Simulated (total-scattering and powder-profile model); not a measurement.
# Preferred orientation in the powder pattern of ZnH₂O₂

ZnH₂O₂ (space group C2, No. 5), with a = 5.528 Å, b = 3.326 Å, c = 4.580 Å and β = 91.6° (computed by DFT). The lines were simulated for Cu Kα₁ radiation, once for crystallites that point in all directions alike and once for a sample with a preferred orientation. Lines that stand closer than their width are drawn as one, and each pattern is scaled to its own strongest.

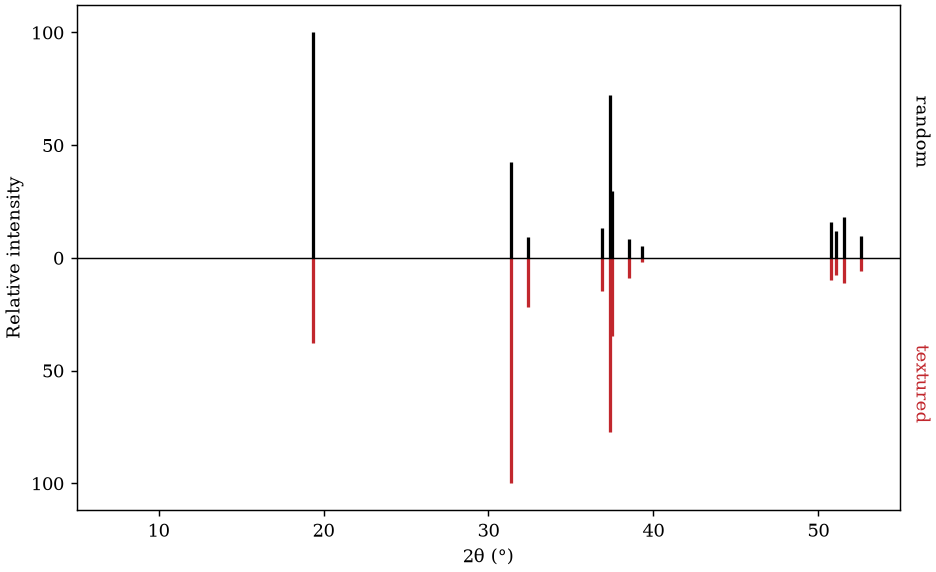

The clearest sign is the peak at 19.4°, (001): 100 % of the strongest in the random powder, 38 % in the textured one. The texture follows the March–Dollase function with parameter 1.5, over 1: crystallites lie mostly with (001) planes standing on the sample's surface, as needles do, and reflections of planes near to (001) lose. Positions don't change, so such a pattern still fits the lattice but not the intensities that the structure alone would give. The run says nothing on whether this crystal structure is the stable one.
